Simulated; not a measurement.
# Which phonons of TaC the electrons damp

TaC (space group Fm3̄m, No. 225), a = 4.476 Å. Computed with PBE: phonons by linear response on 4 × 4 × 4 wavevectors and couplings interpolated to a 20 × 20 × 20 mesh, at the computed lattice constants. The area of each dot shows the half width of that phonon.

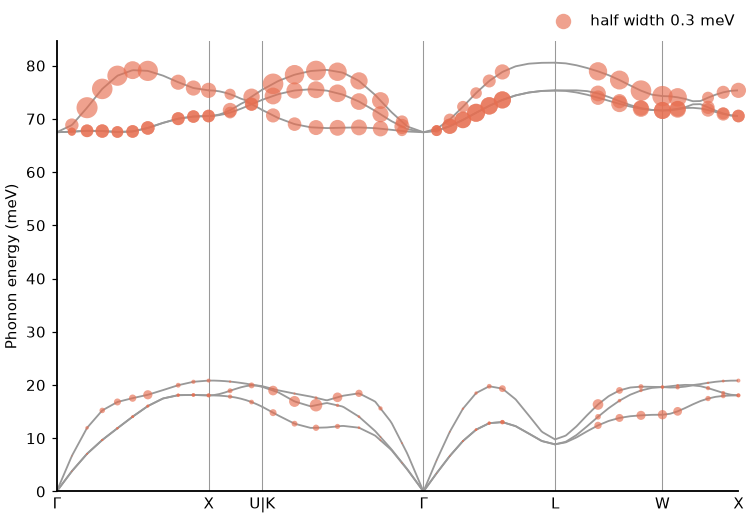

Phonons decay into electron–hole pairs, which gives them a width. The largest half width on these lines is 0.56 meV, for a phonon of 72.1 meV between Γ and X, about 20 % of the way from Γ. Dots stand at the 32 wavevectors for which widths are at hand; bare stretches of the lines say nothing on damping. Summed over the whole zone the coupling constant is λ = 0.80. Halving the mesh of the coupling within this run changes λ by 4 %, so it is settled no better than that.

Spin–orbit coupling is left out; with Ta in the crystal it can change these values noticeably.

The run (DFPT phonons and electron-phonon coupling, PBE, TaC, 2 atoms, k-mesh 12×12×12, cutoff 420 eV, q-mesh 4×4×4, dense mesh 20×20×20) took 7.3 min on 4 threads of Intel Xeon Platinum 8259CL at 2.50GHz (Skylake/Cascade Lake), shared host.
